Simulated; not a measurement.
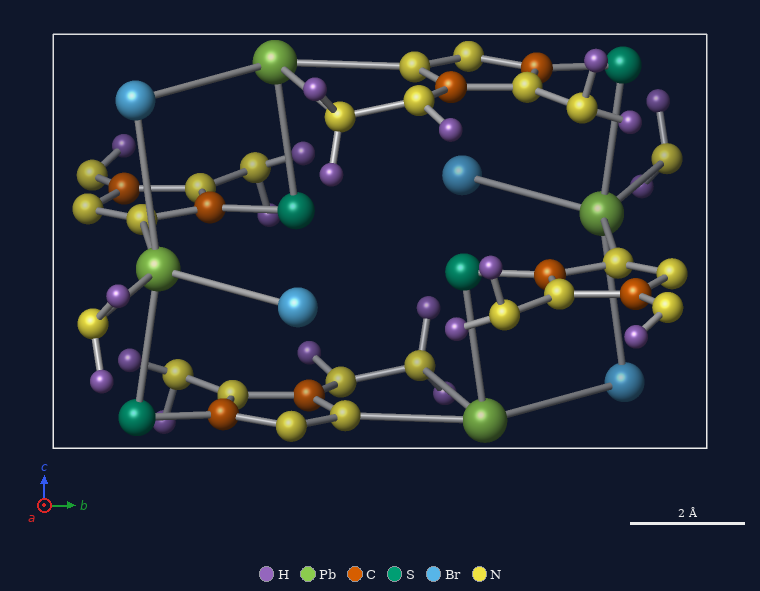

The structure as given in the input (ball-and-stick view of the cell of the calculation, along the a axis).

# PbH5C2SBrN6: field-gradient calculation (part 1 of 2)

System: PbH5C2SBrN6 (P2₁/c, 64 atoms in the cell).
Method: DFT, PBE, plane waves, PAW, no spin polarisation.

### Input file
```yaml
crystal:
  lattice:
    - [9.8181, 0.0, 0.0]
    - [0.0, 11.4995, 0.0]
    - [-2.1180781569, 0.0, 7.2800379485]
  atoms:
    - { symbol: H, position: [0.0659103553, 0.3918852365, 0.2308121771] }
    - { symbol: H, position: [0.9340896447, 0.8918852365, 0.2691878229] }
    - { symbol: H, position: [0.9340896447, 0.6081147635, 0.7691878229] }
    - { symbol: H, position: [0.0659103553, 0.1081147635, 0.7308121771] }
    - { symbol: H, position: [0.1529709521, 0.5743563226, 0.3389182392] }
    - { symbol: H, position: [0.8470290479, 0.0743563226, 0.1610817608] }
    - { symbol: H, position: [0.8470290479, 0.4256436774, 0.6610817608] }
    - { symbol: H, position: [0.1529709521, 0.9256436774, 0.8389182392] }
    - { symbol: H, position: [0.0407915013, 0.5993703454, 0.1326382373] }
    - { symbol: H, position: [0.9592084987, 0.0993703454, 0.3673617627] }
    - { symbol: H, position: [0.9592084987, 0.4006296546, 0.8673617627] }
    - { symbol: H, position: [0.0407915013, 0.9006296546, 0.6326382373] }
    - { symbol: H, position: [0.0947658293, 0.1694637723, 0.0633560163] }
    - { symbol: H, position: [0.9052341707, 0.6694637723, 0.4366439837] }
    - { symbol: H, position: [0.9052341707, 0.8305362277, 0.9366439837] }
    - { symbol: H, position: [0.0947658293, 0.3305362277, 0.5633560163] }
    - { symbol: H, position: [0.2382363183, 0.1172985913, 0.2123230186] }
    - { symbol: H, position: [0.7617636817, 0.6172985913, 0.2876769814] }
    - { symbol: H, position: [0.7617636817, 0.8827014087, 0.7876769814] }
    - { symbol: H, position: [0.2382363183, 0.3827014087, 0.7123230186] }
    - { symbol: Pb, position: [0.657562577, 0.1606011476, 0.4329132577] }
    - { symbol: Pb, position: [0.342437423, 0.6606011476, 0.0670867423] }
    - { symbol: Pb, position: [0.342437423, 0.8393988524, 0.5670867423] }
    - { symbol: Pb, position: [0.657562577, 0.3393988524, 0.9329132577] }
    - { symbol: C, position: [0.3880696362, 0.260047275, 0.0818817117] }
    - { symbol: C, position: [0.6119303638, 0.760047275, 0.4181182883] }
    - { symbol: C, position: [0.6119303638, 0.739952725, 0.9181182883] }
    - { symbol: C, position: [0.3880696362, 0.239952725, 0.5818817117] }
    - { symbol: C, position: [0.238663959, 0.3912544217, 0.1274545091] }
    - { symbol: C, position: [0.761336041, 0.8912544217, 0.3725454909] }
    - { symbol: C, position: [0.761336041, 0.6087455783, 0.8725454909] }
    - { symbol: C, position: [0.238663959, 0.1087455783, 0.6274545091] }
    - { symbol: S, position: [0.4684402765, 0.1282884464, 0.0740987225] }
    - { symbol: S, position: [0.5315597235, 0.6282884464, 0.4259012775] }
    - { symbol: S, position: [0.5315597235, 0.8717115536, 0.9259012775] }
    - { symbol: S, position: [0.4684402765, 0.3717115536, 0.5740987225] }
    - { symbol: Br, position: [0.8578965103, 0.1258138031, 0.8404045134] }
    - { symbol: Br, position: [0.1421034897, 0.6258138031, 0.6595954866] }
    - { symbol: Br, position: [0.1421034897, 0.8741861969, 0.1595954866] }
    - { symbol: Br, position: [0.8578965103, 0.3741861969, 0.3404045134] }
    - { symbol: "N", position: [0.2617774318, 0.2747877509, 0.1277761759] }
    - { symbol: "N", position: [0.7382225682, 0.7747877509, 0.3722238241] }
    - { symbol: "N", position: [0.7382225682, 0.7252122491, 0.8722238241] }
    - { symbol: "N", position: [0.2617774318, 0.2252122491, 0.6277761759] }
    - { symbol: "N", position: [0.4355362007, 0.3643180661, 0.0529349588] }
    - { symbol: "N", position: [0.5644637993, 0.8643180661, 0.4470650412] }
    - { symbol: "N", position: [0.5644637993, 0.6356819339, 0.9470650412] }
    - { symbol: "N", position: [0.4355362007, 0.1356819339, 0.5529349588] }
    - { symbol: "N", position: [0.3405896495, 0.4468559867, 0.0784568128] }
    - { symbol: "N", position: [0.6594103505, 0.9468559867, 0.4215431872] }
    - { symbol: "N", position: [0.6594103505, 0.5531440133, 0.9215431872] }
    - { symbol: "N", position: [0.3405896495, 0.0531440133, 0.5784568128] }
    - { symbol: "N", position: [0.1217581611, 0.4402959801, 0.1598699129] }
    - { symbol: "N", position: [0.8782418389, 0.9402959801, 0.3401300871] }
    - { symbol: "N", position: [0.8782418389, 0.5597040199, 0.8401300871] }
    - { symbol: "N", position: [0.1217581611, 0.0597040199, 0.6598699129] }
    - { symbol: "N", position: [0.1349691765, 0.5608762039, 0.1996213604] }
    - { symbol: "N", position: [0.8650308235, 0.0608762039, 0.3003786396] }
    - { symbol: "N", position: [0.8650308235, 0.4391237961, 0.8003786396] }
    - { symbol: "N", position: [0.1349691765, 0.9391237961, 0.6996213604] }
    - { symbol: "N", position: [0.1765358806, 0.1907241578, 0.1778880121] }
    - { symbol: "N", position: [0.8234641194, 0.6907241578, 0.3221119879] }
    - { symbol: "N", position: [0.8234641194, 0.8092758422, 0.8221119879] }
    - { symbol: "N", position: [0.1765358806, 0.3092758422, 0.6778880121] }
kpoints:
  mp_grid: { grid: [1, 1, 1] }
scf:
  occupations: { method: fermi_dirac, width: 0.02 }
  mixing: { algorithm: msr1, beta: 0.3 }
  convergence: { dr2_threshold: 1.0e-11 }
hamiltonian:
  xc: pbe
  pseudopotentials: { kind: paw }
output:
  forces: true
  stress: true
  populations: true
  efg:
    quadrupole_moments_barn: { H: 0.00285783, S: -0.0694, Br: 0.2579, "N": 0.02044 }
    contact_densities: true
```

Launched with:
```bash
dft run input.yaml --threads 4 --pin off --max-ram 8192MiB --backend cpu --events-out ev --progress --plain --runs-dir out
```

### The program's output
```
Pb: output.efg is read without spin–orbit coupling, which moves field gradients at and beside such atoms by some per cent and up to a factor of two; PAW files take it under magnetization.noncollinear and magnetization.spin_orbit
Engine: dft, x86_64-unknown-linux-gnu
Pseudopotentials: kind: paw
Pseudopotential: H, paw, valence charge 1, recommended cutoff 420 eV (normal), H.paw
Pseudopotential: Pb, paw, valence charge 14, recommended cutoff 420 eV (normal), Pb.paw
Pseudopotential: C, paw, valence charge 4, recommended cutoff 420 eV (normal), C.paw
Pseudopotential: S, paw, valence charge 6, recommended cutoff 420 eV (normal), S.paw
Pseudopotential: Br, paw, valence charge 7, recommended cutoff 420 eV (normal), Br.paw
Pseudopotential: N, paw, valence charge 5, recommended cutoff 420 eV (normal), N.paw
Functional definition: PBE
  parameter kappa = 0.804
  parameter beta = 0.06672455060314922
  exchange = pbe_x(kappa = kappa, mu = beta*pi^2/3)
  correlation = pbe_c(beta = beta)
Crystal: 64 atoms, lattice volume = 821.940 Å³
Basis set: ecut = 420 eV, 16087 PW (Γ), exchange–correlation on 144×160×108 points (8 copies of the dense FFT grid, shifted against one another)
Bands: 204, of which v1, the nominal top of the filled ones, is band 140 counted from 1 (139 counted from 0)
Symmetry: 4 space group operations
Space group: P21/c (ITA 14), of the structure as read, at distance tolerance 9.4e-5 Å
k-points: 1
Non-local potential: H, projectors of the file, l = 0: 2, l = 1: 1
Non-local potential: Pb, projectors of the file, l = 0: 2, l = 1: 2, l = 2: 2, l = 3: 2
Non-local potential: C, projectors of the file, l = 0: 2, l = 1: 2, l = 2: 1
Non-local potential: S, projectors of the file, l = 0: 2, l = 1: 2, l = 2: 2
Non-local potential: Br, projectors of the file, l = 0: 2, l = 1: 2, l = 2: 2
Non-local potential: N, projectors of the file, l = 0: 2, l = 1: 2, l = 2: 1
PAW form: soft (Blöchl's): semilocal exchange-correlation on the pseudo side does not see the compensation charge
PAW one-centre angular grid: H, 110 points (default); XC on 64 Gauss nodes
PAW one-centre angular grid: Pb, 590 points (default); XC on 64 Gauss nodes
PAW one-centre angular grid: C, 110 points (default); XC on 64 Gauss nodes
PAW one-centre angular grid: S, 110 points (default); XC on 64 Gauss nodes
PAW one-centre angular grid: Br, 110 points (default); XC on 64 Gauss nodes
PAW one-centre angular grid: N, 110 points (default); XC on 64 Gauss nodes
Initial density: superposition of atomic densities (neutral atoms: chi_scale 0, normalization atom), corrected by the library's trained network
Initial wavefunctions: pseudopotential atomic-orbital guess
Functional: x = pbe(κ = 0.804, μ = 0.2195149727645171), c = pbe(β = 0.06672455060314922)
SCF iter   1: F=—  HF=-73909.926765 eV  |F-HF|=—  |Δ(HF+E_count)|=         —  Δρ=6.86e-3  dr2=3.86e-1  ethr=1.77e-3  ⟨swp⟩=6.0  Hψ=925  notcnv=0  defer=38
preconditioner: auto → Resta (q_TF=auto, 2.280 Å⁻¹)  ε∞=3.0  [insulator: Δε(μ)=3.215 eV  Ē_g=15.266 eV  σ=0.020 eV  W_gap=1.00  n_scr=160 (ndim 8)  ℏωp=21.4 eV  f_vac=0.081  D(μ)=0.00/eV (n_scr^D=0)  ε∞_Penn≈3.0]
SCF iter   2: F=—  HF=-73909.864639 eV  |F-HF|=—  |Δ(HF+E_count)|=   6.21e-2  Δρ=4.28e-3  dr2=1.18e-1  ethr=1.38e-4  ⟨swp⟩=3.0  Hψ=382  notcnv=0  defer=57
SCF iter   3: F=—  HF=-73909.843888 eV  |F-HF|=—  |Δ(HF+E_count)|=   2.08e-2  Δρ=1.43e-3  dr2=1.20e-2  ethr=4.21e-5  ⟨swp⟩=3.0  Hψ=286  notcnv=0  defer=57
SCF iter   4: F=—  HF=-73909.844446 eV  |F-HF|=—  |Δ(HF+E_count)|=   5.58e-4  Δρ=4.02e-4  dr2=1.28e-3  ethr=4.27e-6  ⟨swp⟩=2.0  Hψ=242  notcnv=0  defer=57
SCF iter   5: F=—  HF=-73909.844857 eV  |F-HF|=—  |Δ(HF+E_count)|=   4.11e-4  Δρ=1.45e-4  dr2=1.71e-4  ethr=4.55e-7  ⟨swp⟩=2.0  Hψ=279  notcnv=0  defer=57
SCF iter   6: F=—  HF=-73909.844993 eV  |F-HF|=—  |Δ(HF+E_count)|=   1.36e-4  Δρ=5.48e-5  dr2=2.44e-5  ethr=6.12e-8  ⟨swp⟩=2.0  Hψ=287  notcnv=0  defer=57
SCF iter   7: F=—  HF=-73909.844901 eV  |F-HF|=—  |Δ(HF+E_count)|=   9.19e-5  Δρ=2.23e-5  dr2=4.05e-6  ethr=8.70e-9  ⟨swp⟩=2.0  Hψ=287  notcnv=0  defer=57
SCF iter   8: F=—  HF=-73909.844848 eV  |F-HF|=—  |Δ(HF+E_count)|=   5.27e-5  Δρ=6.67e-6  dr2=3.65e-7  ethr=1.45e-9  ⟨swp⟩=2.0  Hψ=336  notcnv=0  defer=57
SCF iter   9: F=—  HF=-73909.844849 eV  |F-HF|=—  |Δ(HF+E_count)|=   4.60e-7  Δρ=2.60e-6  dr2=5.33e-8  ethr=1.30e-10  ⟨swp⟩=2.0  Hψ=287  notcnv=0  defer=57
SCF iter  10: F=—  HF=-73909.844849 eV  |F-HF|=—  |Δ(HF+E_count)|=   4.41e-8  Δρ=1.16e-6  dr2=1.03e-8  ethr=1.90e-11  ⟨swp⟩=2.0  Hψ=287  notcnv=0  defer=57
SCF iter  11: F=—  HF=-73909.844849 eV  |F-HF|=—  |Δ(HF+E_count)|=   5.68e-9  Δρ=4.26e-7  dr2=1.53e-9  ethr=3.69e-12  ⟨swp⟩=2.0  Hψ=287  notcnv=0  defer=57
SCF iter  12: F=—  HF=-73909.844849 eV  |F-HF|=—  |Δ(HF+E_count)|=  6.69e-10  Δρ=1.39e-7  dr2=1.82e-10  ethr=1.00e-12  ⟨swp⟩=2.0  Hψ=279  notcnv=0  defer=57
SCF iter  13: F=—  HF=-73909.844849 eV  |F-HF|=—  |Δ(HF+E_count)|=  2.33e-10  Δρ=4.68e-8  dr2=2.31e-11  ethr=1.00e-12  ⟨swp⟩=1.0  Hψ=147  notcnv=0  defer=57
SCF iter  14: F=-73909.844849 eV  HF=-73909.844849 eV  |F-HF|=1.46e-11  |Δ(HF+E_count)|=  2.91e-11  Δρ=1.91e-8  dr2=3.68e-12  ethr=1.00e-12  ⟨swp⟩=17.0  Hψ=1677  notcnv=0
SCF 1 converged in 14 iterations: F = -73909.844849 eV  dr2 = 3.68e-12
  greatest PAW one-centre occupation: 0.983 electrons in one spin orbital (limit 2), on the Pb atom at site 21 (counted from 0), in its partial waves of l = 2
```

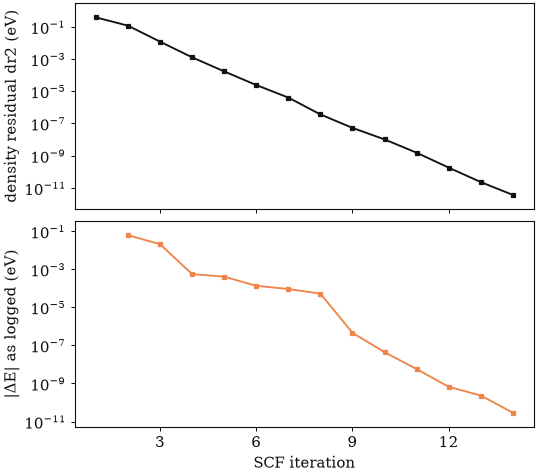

Convergence of the self-consistent field: density residual dr2 and size of the energy change against the SCF iteration. The residual falls at every step.

```
SCF converged after 14 iterations
Free energy (F): -73909.844849 eV
Harris-Foulkes:  -73909.844849 eV  (|F-HF|=1.46e-11)
Internal energy: -73909.844849 eV  (E = F + TS)
E sigma→0 (E₀):  -73909.844849 eV
Fermi energy:    5.233787 eV
--- Per-component energies (eV) ---
  E_band       = -1569.005829
  E_kinetic    = 6276.379856
  E_local      = -19443.596592  (includes V_loc(G=0)·N_el)
  E_nonlocal   = 3147.224257
  E_hartree    = 7090.238283
  E_xc         = -4317.285646
  E_vxc        = -3808.040072  (∫ρ·V_xc dr)
  E_paw        = -56867.282642  (= ΣΔE_a)
  E_vpaw       = -1921.427012  (= ΣTr[D̂ρ^β])
  E_aug_tail   = -0.022821  (compensation charges beyond the density's cutoff)
  E_ewald      = -9795.499542
  E_smearing   = -0.000000  (= −TS)
  E_closure    = -0.000000  (closes the sum)
  Σ components = -73909.844849   (vs F -73909.844849, Δ=0.00e0)
--- Forces (eV/Å), atoms counted from 1 ---
  atom   1  H     -0.03368701    -0.01576250     0.03006146
  atom   2  H      0.03368701    -0.01576250    -0.03006146
  atom   3  H      0.03368701     0.01576250    -0.03006146
  atom   4  H     -0.03368701     0.01576250     0.03006146
  atom   5  H      0.00643528    -0.05283830    -0.12743475
  atom   6  H     -0.00643528    -0.05283830     0.12743475
  atom   7  H     -0.00643528     0.05283830     0.12743475
  atom   8  H      0.00643528     0.05283830    -0.12743475
  atom   9  H      0.01017955     0.00001593     0.00134375
  atom  10  H     -0.01017955     0.00001593    -0.00134375
  atom  11  H     -0.01017955    -0.00001593    -0.00134375
  atom  12  H      0.01017955    -0.00001593     0.00134375
  atom  13  H     -0.04173419    -0.01014983    -0.02250747
  atom  14  H      0.04173419    -0.01014983     0.02250747
  atom  15  H      0.04173419     0.01014983     0.02250747
  atom  16  H     -0.04173419     0.01014983    -0.02250747
  atom  17  H     -0.01095883     0.00961033    -0.01129200
  atom  18  H      0.01095883     0.00961033     0.01129200
  atom  19  H      0.01095883    -0.00961033     0.01129200
  atom  20  H     -0.01095883    -0.00961033    -0.01129200
  atom  21  Pb     0.03955453     0.00608281     0.06962821
  atom  22  Pb    -0.03955453     0.00608281    -0.06962821
  atom  23  Pb    -0.03955453    -0.00608281    -0.06962821
  atom  24  Pb     0.03955453    -0.00608281     0.06962821
  atom  25  C      0.00461684    -0.01634676    -0.09184285
  atom  26  C     -0.00461684    -0.01634676     0.09184285
  atom  27  C     -0.00461684     0.01634676     0.09184285
  atom  28  C      0.00461684     0.01634676    -0.09184285
  atom  29  C      0.01632910     0.08113747     0.02194460
  atom  30  C     -0.01632910     0.08113747    -0.02194460
  atom  31  C     -0.01632910    -0.08113747    -0.02194460
  atom  32  C      0.01632910    -0.08113747     0.02194460
  atom  33  S     -0.05669554     0.00636409     0.02013141
  atom  34  S      0.05669554     0.00636409    -0.02013141
  atom  35  S      0.05669554    -0.00636409    -0.02013141
  atom  36  S     -0.05669554    -0.00636409     0.02013141
  atom  37  Br     0.04850987     0.07061679    -0.02965219
  atom  38  Br    -0.04850987     0.07061679     0.02965219
  atom  39  Br    -0.04850987    -0.07061679     0.02965219
  atom  40  Br     0.04850987    -0.07061679    -0.02965219
  atom  41  N      0.04714290    -0.13166953     0.08027529
  atom  42  N     -0.04714290    -0.13166953    -0.08027529
  atom  43  N     -0.04714290     0.13166953    -0.08027529
  atom  44  N      0.04714290     0.13166953     0.08027529
  atom  45  N     -0.05738908    -0.01747773    -0.01161105
  atom  46  N      0.05738908    -0.01747773     0.01161105
  atom  47  N      0.05738908     0.01747773     0.01161105
  atom  48  N     -0.05738908     0.01747773    -0.01161105
  atom  49  N      0.01992554    -0.03900020     0.00065529
  atom  50  N     -0.01992554    -0.03900020    -0.00065529
  atom  51  N     -0.01992554     0.03900020    -0.00065529
  atom  52  N      0.01992554     0.03900020     0.00065529
  atom  53  N     -0.01840776     0.01664367    -0.05429703
  atom  54  N      0.01840776     0.01664367     0.05429703
  atom  55  N      0.01840776    -0.01664367     0.05429703
  atom  56  N     -0.01840776    -0.01664367    -0.05429703
  atom  57  N     -0.02829092    -0.01633628     0.18895489
  atom  58  N      0.02829092    -0.01633628    -0.18895489
  atom  59  N      0.02829092     0.01633628    -0.18895489
  atom  60  N     -0.02829092     0.01633628     0.18895489
  atom  61  N      0.04020878     0.08118040     0.00735203
  atom  62  N     -0.04020878     0.08118040    -0.00735203
  atom  63  N     -0.04020878    -0.08118040    -0.00735203
  atom  64  N      0.04020878    -0.08118040     0.00735203
  max |Σ_I F_I| component: 4.16e-17 eV/Å
--- Stress (GPa, compression-positive) ---
        1.310725      -0.000000      -0.078068
       -0.000000       1.631232       0.000000
       -0.078067       0.000000       1.736420
  P = ⅓ Tr σ = 1.5595 GPa (15.595 kbar)
```

Run time: the run behind this (64 atoms in its input) needed 6.4 s of wall time on 4 threads of Intel Xeon 6975P-C (Granite Rapids), with a peak memory of 1 GiB. The host was shared, and the program was a development build.
